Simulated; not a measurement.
**BiTeI (P3m1): a many-body input that goes wrong, and its mend**

What is wrong with this input for BiTeI (P3m1)?

Main program and level: unnamed code; G0W0 on LDA, plane waves, PAW; PAW set soft_1.

## 1. Starting point

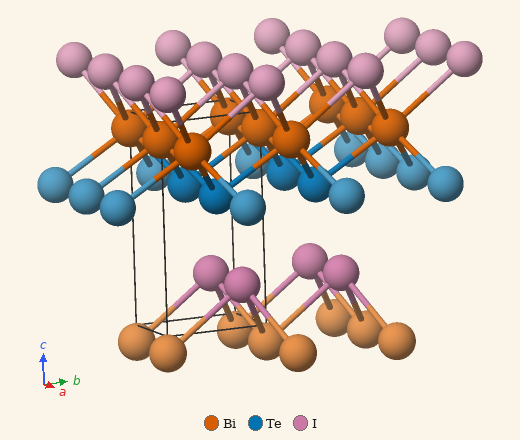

Start, viewed slightly off an axis; bismuth orange, tellurium blue, iodine pink. 2×2×1 cells are drawn. Some periodic images of atoms are drawn too.

Geometry: measured lattice cell, ions relaxed with LDA; the structure entry is the Materials Project's. The runs that relaxed it are not among those shown. Spin-orbit coupling is left out unless a step names it. The default PAW set here is soft_1. Its files were made with PBE.

## 2. First try

Input file input.yaml:

```yaml
crystal:
  lattice:
    - [4.3391, 0.0, 0.0]
    - [-2.16955, 3.757771, 0.0]
    - [0.0, 0.0, 6.854]
  atoms:
    - { symbol: Bi, position: [0.0, 0.0, 0.921036962] }
    - { symbol: Te, position: [0.6666666667, 0.3333333333, 0.6749445751] }
    - { symbol: I, position: [0.3333333333, 0.6666666667, 0.2233184529] }
kpoints:
  mp_grid: { grid: [6, 6, 2] }
hamiltonian:
  xc: lda
  pseudopotentials: { kind: paw_fr, paw: { folder: soft_1 }, xc_functional: pbe }
scf:
  occupations: { method: fixed }
magnetization:
  noncollinear: true
  spin_orbit: true
gw:
  n_empty_bands: 117
  ecut_chi: 60
  qp_bands: [v2, c2]
  qp_kpoints: band_edges
  screening: { model: contour_deformation }
```

Command:

```
dft run input.yaml --threads 3 --pin off --max-ram 92160MiB --backend cpu --events-out ev --progress --plain --runs-dir out
```

Numbers of over 12 decimals in the logs are rounded to 6 here.

The program printed:

```text
Error: gw: with magnetization.noncollinear: true — the χ₀/Σ pipeline is wired for the unpolarised channel only — spinor oscillator elements and the per-channel sum are not implemented; use an unpolarised deck
```

Run time: 0.05 s. Hardware: 3 threads of AMD EPYC 7R13 (Zen 3), shared host; peak memory 0.039 GiB.

**What went wrong?**

The program refused the input before any cycle.

The program's message: “Error: gw: with magnetization.noncollinear: true — the χ₀/Σ pipeline is wired for the unpolarised channel only — spinor oscillator elements and the per-channel sum are not implemented; use an unpolari …”

The fault: spin-orbit coupling. The physics allows it, but this program's G0W0 has no spinor form; spin-orbit coupling is taken from a separate density-functional step.

## 3. A better input

Now the one-shot GW correction: screening in the RPA, then the self-energy of the levels asked for. This step takes PAW set soft_1 files.

Edit input.yaml of step 2 so:

```diff
@@ -13,8 +13,5 @@
   xc: lda
-  pseudopotentials: { kind: paw_fr, paw: { folder: soft_1 }, xc_functional: pbe }
+  pseudopotentials: { kind: paw, paw: { folder: soft_1 }, xc_functional: pbe }
 scf:
   occupations: { method: fixed }
-magnetization:
-  noncollinear: true
-  spin_orbit: true
 gw:
```

Command:

```
dft run input.yaml --threads 3 --pin off --max-ram 92160MiB --backend cuda --events-out ev --progress --plain --runs-dir out --devices 1 --max-vram 13GiB
```

The program printed:

```text
GPUs: using 1 of 1 available (devices: 1).
[...]
device memory: the entry about to start is reckoned to put 0.9 GiB on a device that reports 47.2 GiB free (of which the cap on the GPU budget leaves the run 13.0 GiB)
GPU FFT provider: cuFFT
GPU libraries: cuBLAS 13.8.2, cuFFT 12.4.0, cuSOLVER 12.3.4
Crystal: 3 atoms, lattice volume = 111.757 Å³
Basis set: ecut = 420 eV, 2213 PW (Γ)
Bands: 29, of which v1, the nominal top of the filled ones, is band 24 counted from 1 (23 counted from 0)
Symmetry: 6 space group operations
[...]
k-points: 14 of 72 (time reversal used)
[...]
GPU buffer pool allocated for 43200 grid points (all kernels)
GPU transforms: local potential and band sums: pruned to the plane-wave sphere, on 30×30×45
[...]
SCF iter   1: F=—  HF=-26274.070321 eV  |F-HF|=—  |Δ(HF+E_count)|=         —  Δρ=4.55e-2  dr2=1.19e1  ethr=3.10e-3  ⟨swp⟩=5.0  Hψ=1507  notcnv=0  defer=33
[...]
0    23      6.1986   -15.9976     1.5905   -14.4373  0.7412     6.2287     6.2287  root
     0    24      6.2768   -15.4070     1.4045   -14.1244  0.7396     6.3983     6.3987  root
     0    25      8.6019    -9.8110    -3.0015   -13.4107  0.7668     9.2067     9.2001  root
     0    26      9.1446   -10.3296    -3.0780   -14.0489  0.7565     9.7952     9.7858  root
     1    23      6.4222   -16.2686     1.5570   -14.7430  0.7452     6.4535     6.4536  root
     1    24      7.0369   -15.1195     0.6783   -14.6499  0.7574     7.2450     7.2456  root
     1    25      8.1500   -10.0289    -2.8349   -13.4855  0.7757     8.7778     8.7717  root
     1    26      8.8585   -10.0693    -2.9286   -13.6141  0.7627     9.4819     9.4746  root
[...]
13    23      6.2733   -16.3692     1.8513   -14.5103  0.7359     6.2656     6.2656  root
    13    24      6.6020   -16.3530     1.4828   -14.9575  0.7467     6.6891     6.6893  root
    13    25      8.9993    -8.9079    -3.1973   -12.6878  0.7660     9.5885     9.5818  root
    13    26      9.4981    -9.1231    -3.4282   -13.1968  0.7602    10.1537    10.1435  root
[key lines of the parts left out:]
SCF converged after 8 iterations
Free energy (F): -26272.032416 eV
Fermi energy:    7.036900 eV
```

Wall time 13 s (1 × NVIDIA H100 80GB HBM3 (shared by 6 runs) with 3 threads); peak memory 1.2 GiB.

Reading the cycles: dr2 is the Hartree energy of the density residual (eV), the measure of convergence; HF is the Harris–Foulkes estimate of the energy, which meets the free energy F at convergence.

Numbers from this step:

- bands summed: 141
- RPA ε∞ on this mesh (eigenvalues): 9.569, 13.99, 13.99
- plane waves in the screening matrix: 111
- q-points in the mesh: 72
- G0W0 gap on the mesh: 1.526 eV
- k of the valence top: 0, 0, -0.5
- k of the conduction bottom: 0, 0, -0.5
- starting gap on the mesh: 1.113 eV
- Z at the valence top: 0.7574
- Z at the conduction bottom: 0.7757
- least direct G0W0 gap on the computed points: 1.526 eV

The gap on the mesh goes from 1.11 eV to 1.53 eV, a correction of +0.41 eV. Between the two edge states, bare exchange in place of the xc potential would open the gap by 3.93 eV, and correlation takes back 3.51 eV.

## 4. Results

* first try: refused after 0.05 s
* better run: G0W0 gap on the mesh 1.53 eV (6×6×2 mesh, 117 empty bands, screening to 60 eV, PAW set soft_1 files)

In words: The second run differs in: start and files. Bands and cutoff are finite, so the gap is not at the basis limit. The miss can reach some tenths of an eV and take either sign; the mesh is an error of its own. The 6×6×2 mesh is coarse for this cell (its supercell is 14 Å along the shortest edge). The RPA ε∞ on it, from the LDA start, is 9.57 and 13.99; such meshes misread the long-range screening, most where the gap is narrow. Where an edge is built on 6p states of lead, bismuth or thallium, scalar-relativistic gaps usually stand too wide, by a few tenths to over one eV. The many-body steps are scalar-relativistic: spin-orbit coupling is not in them.

[Paths, hosts, dates, memory and timing lines, banners, echoed tables and standing remarks are left out of the program output.]

[Logs are printed without paths, hosts, clocks, repeated set-up lines and the standing remarks that a program may print on its own settings, such as how far it seeks lower states.]

[Runs of the session that timed out or met a known fault of the program may be left out.]

[Cells called generated may have been cut or substituted from an entry of the Crystallography Open Database or the Materials Project.]

[Hosts, paths, dates, database ids (printed as entryN), source tags and the programs' standing remarks are cut or masked in the printed files.]
